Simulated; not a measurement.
# ZnCdS₂: infrared lines

ZnCdS₂, tetragonal, space group P4̄m2 (No. 115), with a = 3.928 Å and c = 5.654 Å. The modes were computed with PBEsol by linear response (a plane-wave cutoff of 420 eV and 8 × 8 × 6 k-points), at the computed lattice constants. Each line is drawn with a width of 8 cm⁻¹, chosen for the plot; the lines are those of transverse modes, and the longitudinal ones of polar modes lie higher.

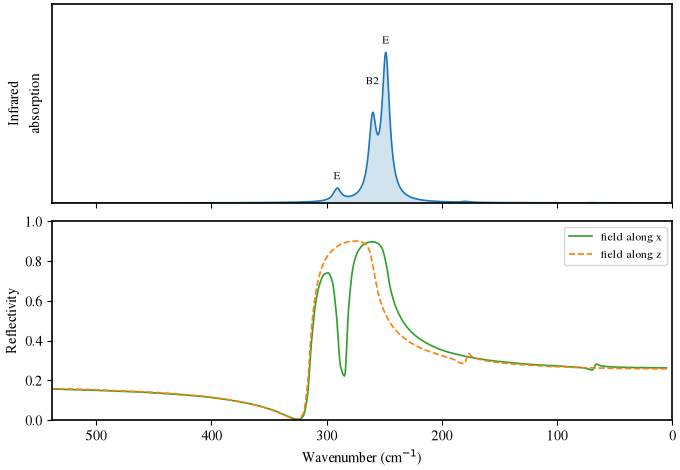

**At which wavenumber is the strongest infrared line?** 248.6 cm⁻¹.

**How many lines does the infrared spectrum show, counting those above 3 % of the strongest?** Three, although there are 9 optical modes at the zone centre.

| frequency (cm⁻¹) | modes | symmetry | infrared (strongest = 100) |
| --- | --- | --- | --- |
| 68.2 | 2 | E | 0.2 |
| 179.2 | 1 | B2 | 0.7 |
| 248.6 | 2 | E | 100 |
| 260.1 | 1 | B2 | 52 |
| 290.8 | 2 | E | 8.7 |
| 305.4 | 1 | A1 | 0 |

With the field along x more than 80 % of the light is reflected from about 250 to 275 cm⁻¹: the reststrahlen band. The reflectivity treats each mode as an oscillator whose damping is assumed to be 2 % of its frequency.

The run says nothing on whether this crystal structure is the stable one.

The run (DFPT phonons, PBEsol, ZnCdS2, 4 atoms, k-mesh 8×8×6, cutoff 420 eV) took 4.8 min on 2 threads of Arm Neoverse V2, shared host.
